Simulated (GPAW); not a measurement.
## BaTiO3: what the settings do to the optical spectrum

Settings are changed, step by step, from a base run on BaTiO3.

Program: GPAW 26.7.0. Level of theory: DFT, PBE, plane-wave PAW (GPAW data sets), scalar-relativistic, RPA, optical limit. Results are calculated unless marked as measured.

**1. The structure**

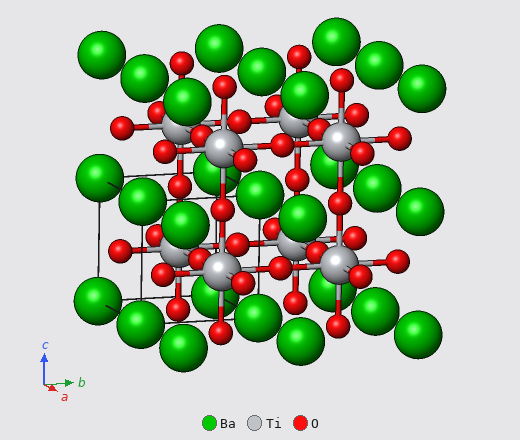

The cell as given, slightly off an axis (barium green, titanium light grey, oxygen red). 2×2×2 cells are drawn. Some periodic images of atoms are drawn too.

As a file:

```xyz
5
Lattice="3.9998 0.0000 0.0000 0.0000 3.9998 0.0000 0.0000 0.0000 4.0180" Properties=species:S:1:pos:R:3 pbc="T T T"
Ba    0.0000    0.0000    0.0000
Ti    1.9999    1.9999    2.0090
O     0.0000    1.9999    2.0090
O     1.9999    0.0000    2.0090
O     1.9999    1.9999    0.0000
```

**2. Bands for the response**

At the fixed density, many empty bands are solved on the mesh of the response, since the spectrum sums over them.

This step: DFT, PBE, plane-wave PAW (GPAW data sets), scalar-relativistic, bands at fixed density (GPAW 26.7.0).

Input file nscf.py:

```python
from ase.dft.bandgap import bandgap
from gpaw import GPAW, FermiDirac

calc = GPAW('gs.gpw').fixed_density(kpts={'size': (8, 8, 8), 'gamma': True}, nbands=74, convergence={'bands': 68},
                                    occupations=FermiDirac(0.001), txt='nscf.txt')
print('gap (eV)', bandgap(calc, output=None)[0])
print('direct gap (eV)', bandgap(calc, direct=True, output=None)[0])
print('top band over the Fermi level (eV)', min(calc.get_eigenvalues(kpt=k)[67] for k in range(len(calc.get_ibz_k_points()))) - calc.get_fermi_level())
calc.write('full.gpw', mode='all')
```

Command:

```sh
> OMP_NUM_THREADS=1 python nscf.py
```

Numbers of over 12 decimals in the logs are rounded to 6 here.

The program printed:

```text
Diagonalizing LCAO Hamiltonian
Converting LCAO to pw mode
convergence criteria:
- Maximum integral of absolute [eigenst]ate change: 4e-08 eV^2 / valence electron
maximum number of iterations: 150

SCF iterations
|iter     |      energy | eigst |  dens |
|iter:   1||             | +3.53 |       |
|iter:   2||             | +2.37 |       |
|iter:   3||             | +1.30 |       |
[...]
|iter:  17||             | -6.58 |       |
|iter:  18||             | -7.05 |       |
|iter:  19||             | -7.46c|       |
SCF steps: 19
  __  _  _
 | _ |_)|_||  |
 |__||  | ||/\| - 26.7.0

Versions:
  Python: 3.12.14
  ASE:    3.29.0
  Numpy:  2.5.5
  Scipy:  1.18.1
  Libxc:  7.0.0

Input parameters:
  mode=PW(ecut=500.0),
  convergence={'bands': 68},
  gpts=array([21, 21, 21]),
  kpts=MonkhorstPack(size=(8, 8, 8), gamma=True),
  maxiter=150,
  nbands=74,
  occupations=Occupations(name='fermi-dirac', width=0.001, fixmagmom=False),
  parallel={},
  xc=XC(name='PBE')

--- standard output ---
gap (eV) 1.770847
direct gap (eV) 1.912032
top band over the Fermi level (eV) 37.875846
```

It took 4.4 min on 1 thread of Arm Neoverse V2, shared host; peak memory 0.34 GiB.

This step gave:

- gap on the k-mesh: 1.771 eV
- direct gap on the mesh: 1.912 eV

**3. Dielectric function, RPA**

Transitions between filled and empty bands, summed over the zone, give the optical response, so mesh, band count and broadening shape it.

The induced potential is part of this response.

This step: DFT, PBE, plane-wave PAW (GPAW data sets), scalar-relativistic, RPA, optical limit (GPAW 26.7.0).

Input file df.py:

```python
from gpaw.response.df import DielectricFunction

df = DielectricFunction('full.gpw', frequencies={'type': 'nonlinear', 'domega0': 0.03, 'omega2': 8},
                        ecut=50,
                        eta=0.15,
                        nbands=68,
                        txt='df.txt')
for direction in ['x', 'z']:
    df.get_dielectric_function(xc='RPA', direction=direction, filename=f'df_{direction}.csv')
```

Command:

```sh
> OMP_NUM_THREADS=1 python df.py
```

The program printed:

```text
Using integrator: PointIntegrator
NonLinearFrequencyDescriptor(from 0.000 to 99.342 eV, 540 points)
Nonperiodic BCs:  [False False False]
Using integrator: PointIntegrator
NonLinearFrequencyDescriptor(from 0.000 to 99.342 eV, 540 points)
Nonperiodic BCs:  [False False False]

Calculating chi0 body with:
    Ground state adapter containing:
    Number of spins: 1
    Number of kpoints: 512
    Number of irreducible kpoints: 75
    Number of completely occupied states: 20
    Number of partially occupied states: 20

    Linear response parametrization:
    q_c: [0.0, 0.0, 0.0]
[...]
Calculating chi0 optical extensions with:
    Ground state adapter containing:
    Number of spins: 1
    Number of kpoints: 512
    Number of irreducible kpoints: 75
    Number of completely occupied states: 20
    Number of partially occupied states: 20

    Linear response parametrization:
    Number of frequency points: 540
    Planewave cutoff: 50.0
    Number of bands: 68
    Number of planewaves: 57
    Broadening (eta): 0.15
Integrating chi0 head and wings.

Symmetries of q_c:
    Direct symmetries (Uq -> q): 16
    Indirect symmetries (TUq -> q): 0
In total 16 allowed symmetries.

75 groups of equivalent kpoints. 85.3515625% reduction.

Integral kind: spectral function wings
```

Run time: 32 s. Hardware: 1 thread; peak memory 0.37 GiB.

Numbers from this step:

* electronic dielectric constant ε∞, mean over x, y and z (by symmetry where fewer were run): 6.130
* main peak of Im epsilon, first axis: 4.011 eV

The Im ε has structure finer than the step of the table below, so its rows give means over 1 eV, whole bins alone (the curve runs from 0 to 14.0 eV). Peaks (eV: height): E ∥ x 4.0: 7.32, 7.2: 4.69, 8.4: 4.62; E ∥ z 4.0: 7.15, 7.2: 4.73, 9.0: 4.57.

Values under the direct gap are tails of Lorentzian lines. The Im ε by photon energy; means over each step:

```csv
photon energy (eV),E ∥ x,E ∥ z
1,0.0951,0.0952
2,0.773,0.775
3,3.48,3.48
4,6.29,6.21
5,3.75,3.76
6,2.99,3.00
7,4.27,4.28
8,3.96,3.87
9,4.29,4.27
10,3.69,3.68
11,2.70,2.71
12,1.78,1.79
13,0.924,0.939
```

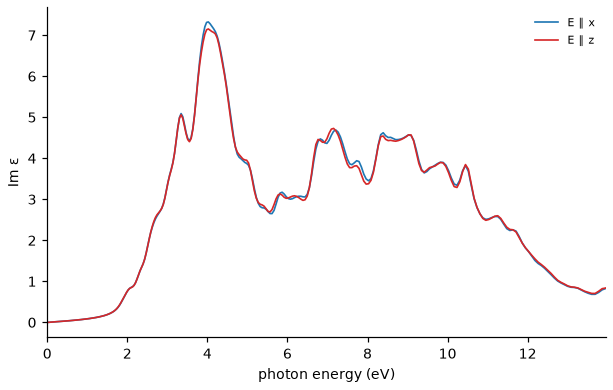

Im ε against photon energy.

**4. Scissors of 0.4 eV**

The gap is opened by hand; the transitions move up and the static response falls.

Changes to df.py since step 3:

```diff
@@ -6,2 +6,3 @@
                         nbands=68,
+                        eshift=0.4,
                         txt='df.txt')
```

Command:

```sh
> OMP_NUM_THREADS=1 python df.py
```

The program printed:

```text
Using integrator: PointIntegrator
NonLinearFrequencyDescriptor(from 0.000 to 99.342 eV, 540 points)
Nonperiodic BCs:  [False False False]
Using integrator: PointIntegrator
NonLinearFrequencyDescriptor(from 0.000 to 99.342 eV, 540 points)
Nonperiodic BCs:  [False False False]

Calculating chi0 body with:
    Ground state adapter containing:
    Number of spins: 1
    Number of kpoints: 512
    Number of irreducible kpoints: 75
    Number of completely occupied states: 20
    Number of partially occupied states: 20

    Linear response parametrization:
    q_c: [0.0, 0.0, 0.0]
[...]
Calculating chi0 optical extensions with:
    Ground state adapter containing:
    Number of spins: 1
    Number of kpoints: 512
    Number of irreducible kpoints: 75
    Number of completely occupied states: 20
    Number of partially occupied states: 20

    Linear response parametrization:
    Number of frequency points: 540
    Planewave cutoff: 50.0
    Number of bands: 68
    Number of planewaves: 57
    Broadening (eta): 0.15
Integrating chi0 head and wings.

Symmetries of q_c:
    Direct symmetries (Uq -> q): 16
    Indirect symmetries (TUq -> q): 0
In total 16 allowed symmetries.

75 groups of equivalent kpoints. 85.3515625% reduction.

Integral kind: spectral function wings
```

It took 32 s on 1 thread; peak memory 0.37 GiB.

This step gave:

* electronic dielectric constant ε∞, mean over x, y and z (by symmetry where fewer were run): 5.783
* main peak of Im epsilon, first axis: 4.412 eV

The Im ε, E ∥ x has structure finer than the step of the table below, so its rows give means over 1 eV, whole bins alone (the curve runs from 0 to 14.0 eV). Peaks (eV: height): base run 4.0: 7.32, 7.2: 4.69, 8.4: 4.62; scissors of 0.4 eV 4.4: 7.33, 7.6: 4.69, 8.8: 4.62.

The runs together, line E ∥ x. The Im ε, E ∥ x by photon energy; means over each step:

```csv
photon energy (eV),base run,scissors of 0.4 eV
1,0.0951,0.0625
2,0.773,0.345
3,3.48,2.15
4,6.29,5.48
5,3.75,5.22
6,2.99,2.96
7,4.27,3.71
8,3.96,4.04
9,4.29,4.41
10,3.69,3.87
11,2.70,3.13
12,1.78,2.21
13,0.924,1.17
```

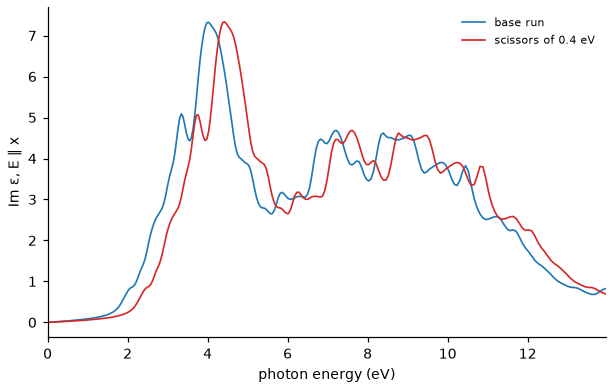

Im ε, E ∥ x, plotted against photon energy.

ε∞ goes from 6.13 to 5.78 and the main peak goes from 4.01 to 4.41 eV, at about the same cost with the bands' step included (this step alone took 32 s, against 32 s).

**5. Scissors of 0.8 eV**

Changes to df.py since step 4:

```diff
@@ -6,3 +6,3 @@
                         nbands=68,
-                        eshift=0.4,
+                        eshift=0.8,
                         txt='df.txt')
```

Command:

```sh
> OMP_NUM_THREADS=1 python df.py
```

The program printed:

```text
Using integrator: PointIntegrator
NonLinearFrequencyDescriptor(from 0.000 to 99.342 eV, 540 points)
Nonperiodic BCs:  [False False False]
Using integrator: PointIntegrator
NonLinearFrequencyDescriptor(from 0.000 to 99.342 eV, 540 points)
Nonperiodic BCs:  [False False False]

Calculating chi0 body with:
    Ground state adapter containing:
    Number of spins: 1
    Number of kpoints: 512
    Number of irreducible kpoints: 75
    Number of completely occupied states: 20
    Number of partially occupied states: 20

    Linear response parametrization:
    q_c: [0.0, 0.0, 0.0]
[...]
Calculating chi0 optical extensions with:
    Ground state adapter containing:
    Number of spins: 1
    Number of kpoints: 512
    Number of irreducible kpoints: 75
    Number of completely occupied states: 20
    Number of partially occupied states: 20

    Linear response parametrization:
    Number of frequency points: 540
    Planewave cutoff: 50.0
    Number of bands: 68
    Number of planewaves: 57
    Broadening (eta): 0.15
Integrating chi0 head and wings.

Symmetries of q_c:
    Direct symmetries (Uq -> q): 16
    Indirect symmetries (TUq -> q): 0
In total 16 allowed symmetries.

75 groups of equivalent kpoints. 85.3515625% reduction.

Integral kind: spectral function wings
```

Run time: 32 s. Hardware: 1 thread; peak memory 0.37 GiB.

This step gave:

| Property | Result |
| --- | --- |
| electronic dielectric constant ε∞, mean over x, y and z (by symmetry where fewer were run) | 5.491 |
| main peak of Im epsilon, first axis | 4.810 eV |

The Im ε, E ∥ x has structure finer than the step of the table below, so its rows give means over 1 eV, whole bins alone (the curve runs from 0 to 14.0 eV). Peaks (eV: height): base run 4.0: 7.32, 7.2: 4.69, 8.4: 4.62; scissors of 0.8 eV 4.8: 7.34, 8.0: 4.69, 9.2: 4.61.

The runs together, line E ∥ x. The Im ε, E ∥ x by photon energy; means over each step:

```csv
photon energy (eV),base run,scissors of 0.8 eV
1,0.0951,0.0450
2,0.773,0.151
3,3.48,1.18
4,6.29,3.99
5,3.75,6.35
6,2.99,3.32
7,4.27,3.18
8,3.96,4.33
9,4.29,4.08
10,3.69,4.15
11,2.70,3.60
12,1.78,2.49
13,0.924,1.56
```

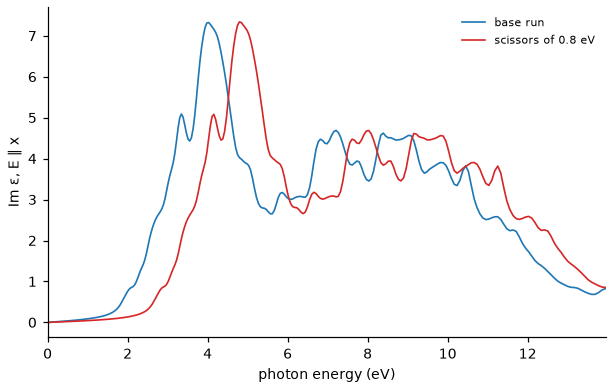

Im ε, E ∥ x against photon energy.

ε∞ goes from 6.13 to 5.49 and the main peak goes from 4.01 to 4.81 eV, at about the same cost with the bands' step included (this step alone took 32 s, against 32 s).

**6. Scissors of 1.2 eV**

A scissors shift moves all empty bands up rigidly, as a cheap stand-in for the quasiparticle correction.

Changes to df.py since step 5:

```diff
@@ -6,3 +6,3 @@
                         nbands=68,
-                        eshift=0.8,
+                        eshift=1.2,
                         txt='df.txt')
```

Command:

```sh
> OMP_NUM_THREADS=1 python df.py
```

The program printed:

```text
Using integrator: PointIntegrator
NonLinearFrequencyDescriptor(from 0.000 to 99.342 eV, 540 points)
Nonperiodic BCs:  [False False False]
Using integrator: PointIntegrator
NonLinearFrequencyDescriptor(from 0.000 to 99.342 eV, 540 points)
Nonperiodic BCs:  [False False False]

Calculating chi0 body with:
    Ground state adapter containing:
    Number of spins: 1
    Number of kpoints: 512
    Number of irreducible kpoints: 75
    Number of completely occupied states: 20
    Number of partially occupied states: 20

    Linear response parametrization:
    q_c: [0.0, 0.0, 0.0]
[...]
Calculating chi0 optical extensions with:
    Ground state adapter containing:
    Number of spins: 1
    Number of kpoints: 512
    Number of irreducible kpoints: 75
    Number of completely occupied states: 20
    Number of partially occupied states: 20

    Linear response parametrization:
    Number of frequency points: 540
    Planewave cutoff: 50.0
    Number of bands: 68
    Number of planewaves: 57
    Broadening (eta): 0.15
Integrating chi0 head and wings.

Symmetries of q_c:
    Direct symmetries (Uq -> q): 16
    Indirect symmetries (TUq -> q): 0
In total 16 allowed symmetries.

75 groups of equivalent kpoints. 85.3515625% reduction.

Integral kind: spectral function wings
```

It took 32 s on 1 thread; peak memory 0.37 GiB.

This step gave:

```
electronic dielectric constant ε∞, mean over x, y and z (by symmetry where fewer were run) : 5.240
main peak of Im epsilon, first axis                                                        : 5.213 eV
```

The Im ε, E ∥ x has structure finer than the step of the table below, so its rows give means over 1 eV, whole bins alone (the curve runs from 0 to 14.0 eV). Peaks (eV: height): base run 4.0: 7.32, 7.2: 4.69, 8.4: 4.62; scissors of 1.2 eV 5.2: 7.35, 8.4: 4.69, 9.5: 4.61.

The runs together, line E ∥ x. The Im ε, E ∥ x by photon energy; means over each step:

```csv
photon energy (eV),base run,scissors of 1.2 eV
1,0.0951,0.0341
2,0.773,0.0954
3,3.48,0.529
4,6.29,2.82
5,3.75,6.04
6,2.99,4.46
7,4.27,2.94
8,3.96,4.03
9,4.29,3.91
10,3.69,4.46
11,2.70,3.71
12,1.78,2.96
13,0.924,2.00
```

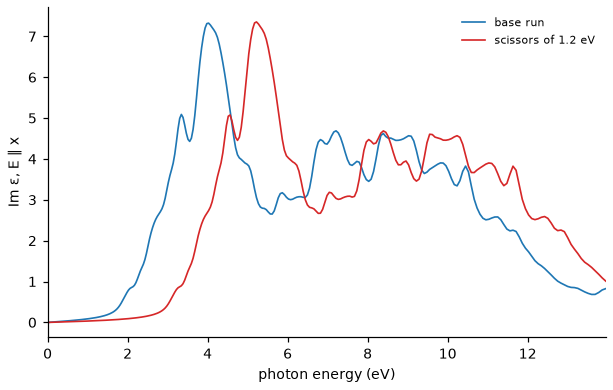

Im ε, E ∥ x against photon energy.

ε∞ goes from 6.13 to 5.24 and the main peak goes from 4.01 to 5.21 eV, at about the same cost with the bands' step included (this step alone took 32 s, against 32 s).

**7. Scissors of 1.6 eV**

Changes to df.py since step 6:

```diff
@@ -6,3 +6,3 @@
                         nbands=68,
-                        eshift=1.2,
+                        eshift=1.6,
                         txt='df.txt')
```

Command:

```sh
> OMP_NUM_THREADS=1 python df.py
```

The program printed:

```text
Using integrator: PointIntegrator
NonLinearFrequencyDescriptor(from 0.000 to 99.342 eV, 540 points)
Nonperiodic BCs:  [False False False]
Using integrator: PointIntegrator
NonLinearFrequencyDescriptor(from 0.000 to 99.342 eV, 540 points)
Nonperiodic BCs:  [False False False]

Calculating chi0 body with:
    Ground state adapter containing:
    Number of spins: 1
    Number of kpoints: 512
    Number of irreducible kpoints: 75
    Number of completely occupied states: 20
    Number of partially occupied states: 20

    Linear response parametrization:
    q_c: [0.0, 0.0, 0.0]
[...]
Calculating chi0 optical extensions with:
    Ground state adapter containing:
    Number of spins: 1
    Number of kpoints: 512
    Number of irreducible kpoints: 75
    Number of completely occupied states: 20
    Number of partially occupied states: 20

    Linear response parametrization:
    Number of frequency points: 540
    Planewave cutoff: 50.0
    Number of bands: 68
    Number of planewaves: 57
    Broadening (eta): 0.15
Integrating chi0 head and wings.

Symmetries of q_c:
    Direct symmetries (Uq -> q): 16
    Indirect symmetries (TUq -> q): 0
In total 16 allowed symmetries.

75 groups of equivalent kpoints. 85.3515625% reduction.

Integral kind: spectral function wings
```

The job ended after 32 s (1 thread; peak memory 0.37 GiB).

Numbers from this step:

```
electronic dielectric constant ε∞, mean over x, y and z (by symmetry where fewer were run) : 5.021
main peak of Im epsilon, first axis                                                        : 5.614 eV
```

The Im ε, E ∥ x has structure finer than the step of the table below, so its rows give means over 1 eV, whole bins alone (the curve runs from 0 to 14.0 eV). Peaks (eV: height): base run 4.0: 7.32, 7.2: 4.69, 8.4: 4.62; scissors of 1.6 eV 5.6: 7.36, 8.8: 4.69, 10.0: 4.61.

The runs together, line E ∥ x. Im ε, E ∥ x against photon energy; means over each step:

```csv
photon energy (eV),base run,scissors of 1.6 eV
1,0.0951,0.0267
2,0.773,0.0688
3,3.48,0.229
4,6.29,1.64
5,3.75,4.71
6,2.99,5.93
7,4.27,3.13
8,3.96,3.44
9,4.29,4.22
10,3.69,4.21
11,2.70,4.03
12,1.78,3.37
13,0.924,2.37
```

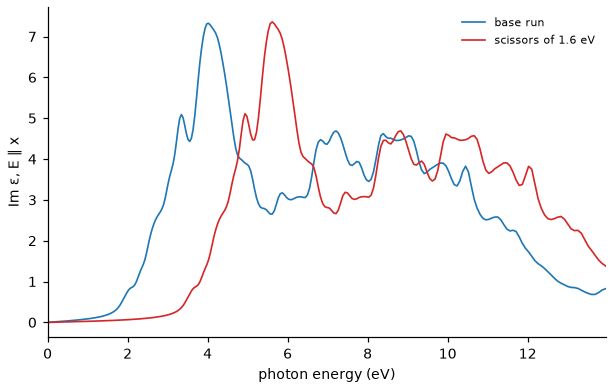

Im ε, E ∥ x against photon energy.

ε∞ goes from 6.13 to 5.02 and the main peak goes from 4.01 to 5.61 eV, at about the same cost with the bands' step included (this step alone took 32 s, against 32 s).

**8. Scissors of 2 eV**

Changes to df.py since step 7:

```diff
@@ -6,3 +6,3 @@
                         nbands=68,
-                        eshift=1.6,
+                        eshift=2.0,
                         txt='df.txt')
```

Command:

```sh
> OMP_NUM_THREADS=1 python df.py
```

The program printed:

```text
Using integrator: PointIntegrator
NonLinearFrequencyDescriptor(from 0.000 to 99.342 eV, 540 points)
Nonperiodic BCs:  [False False False]
Using integrator: PointIntegrator
NonLinearFrequencyDescriptor(from 0.000 to 99.342 eV, 540 points)
Nonperiodic BCs:  [False False False]

Calculating chi0 body with:
    Ground state adapter containing:
    Number of spins: 1
    Number of kpoints: 512
    Number of irreducible kpoints: 75
    Number of completely occupied states: 20
    Number of partially occupied states: 20

    Linear response parametrization:
    q_c: [0.0, 0.0, 0.0]
[...]
Calculating chi0 optical extensions with:
    Ground state adapter containing:
    Number of spins: 1
    Number of kpoints: 512
    Number of irreducible kpoints: 75
    Number of completely occupied states: 20
    Number of partially occupied states: 20

    Linear response parametrization:
    Number of frequency points: 540
    Planewave cutoff: 50.0
    Number of bands: 68
    Number of planewaves: 57
    Broadening (eta): 0.15
Integrating chi0 head and wings.

Symmetries of q_c:
    Direct symmetries (Uq -> q): 16
    Indirect symmetries (TUq -> q): 0
In total 16 allowed symmetries.

75 groups of equivalent kpoints. 85.3515625% reduction.

Integral kind: spectral function wings
```

Run time: 32 s. Hardware: 1 thread; peak memory 0.37 GiB.

Numbers from this step:

```
electronic dielectric constant ε∞, mean over x, y and z (by symmetry where fewer were run) : 4.827
main peak of Im epsilon, first axis                                                        : 6.015 eV
```

The Im ε, E ∥ x has structure finer than the step of the table below, so its rows give means over 1 eV, whole bins alone (the curve runs from 0 to 14.0 eV). Peaks (eV: height): base run 4.0: 7.32, 7.2: 4.69, 8.4: 4.62; scissors of 2 eV 6.0: 7.36, 9.2: 4.69, 10.4: 4.62.

The runs together, line E ∥ x. The Im ε, E ∥ x by photon energy; means over each step:

```csv
photon energy (eV),base run,scissors of 2 eV
1,0.0951,0.0215
2,0.773,0.0525
3,3.48,0.126
4,6.29,0.797
5,3.75,3.51
6,2.99,6.32
7,4.27,3.78
8,3.96,3.00
9,4.29,4.27
10,3.69,3.96
11,2.70,4.30
12,1.78,3.70
13,0.924,2.71
```

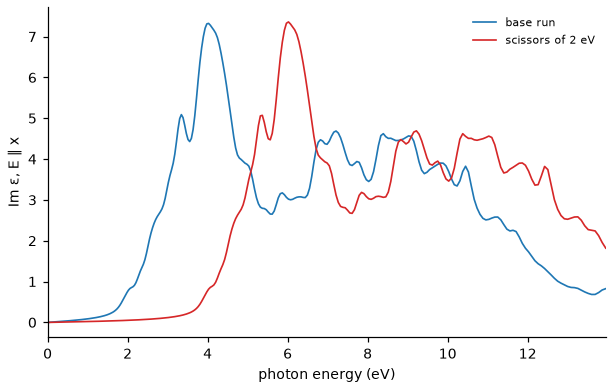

Im ε, E ∥ x against photon energy.

ε∞ goes from 6.13 to 4.83 and the main peak goes from 4.01 to 6.01 eV, at about the same cost with the bands' step included (this step alone took 32 s, against 32 s).

**9. The ladder**

Times include the step that made the bands; memory is that of the last step alone.

Times are for 1 thread of Arm Neoverse V2, shared host. The series side by side:

```csv
no.,run,"electronic dielectric constant ε∞, mean over x, y and z (by symmetry where fewer were run)","main peak of Im epsilon, first axis (eV)",time,memory (GiB)
1,"dielectric function, RPA",6.130,4.011,4.9 min,0.37
2,scissors of 0.4 eV,5.783,4.412,4.9 min,0.37
3,scissors of 0.8 eV,5.491,4.810,4.9 min,0.37
4,scissors of 1.2 eV,5.240,5.213,4.9 min,0.37
5,scissors of 1.6 eV,5.021,5.614,4.9 min,0.37
6,scissors of 2 eV,4.827,6.015,4.9 min,0.37
```

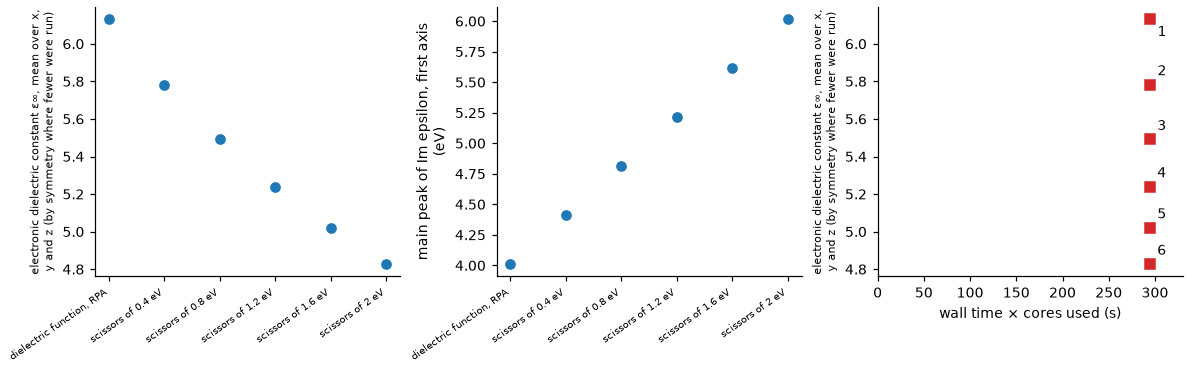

The series as plots; the last panel sets the first result against cost, with the runs numbered as in the table.

**10. Results**

- electronic dielectric constant ε∞, mean over x, y and z (by symmetry where fewer were run) (RPA): 6.13
- main peak of Im epsilon, first axis: 4.01 eV

What this shows: ε∞ moves most in “scissors of 2 eV” (-21 %), “scissors of 1.6 eV” (-18 %) and “scissors of 1.2 eV” (-15 %). On the mesh the gap is 1.77 eV and the least direct gap 1.91 eV, so on this mesh the band edges lie at different points. Across the runs of step 9 the electronic dielectric constant ε∞, mean over x, y and z (by symmetry where fewer were run) runs from 4.83 (scissors of 2 eV) to 6.13 (dielectric function, RPA). Excitons and phonon-assisted transitions are missing; PBE gaps are as a rule too small, which pulls the onset down and ε∞ up. Spin-orbit coupling is left out although heavy atoms are present. The sum runs over mesh points, so small or evenly spaced maxima can still be ripples of the mesh. In this version of GPAW the matrix elements of the optical limit are incomplete, which can lower ε − 1 by up to a tenth where first-row anions or d states rule, and shift it by more in d metals.

[Machine, clock and banner lines and Python warnings are left out of the logs.]

[Logs are printed without paths, hosts, clocks, repeated set-up lines and the standing remarks that a program may print on its own settings, such as how far it seeks lower states.]

[Hosts, paths, dates, database ids (printed as entryN), source tags and the programs' standing remarks are cut or masked in the printed files.]
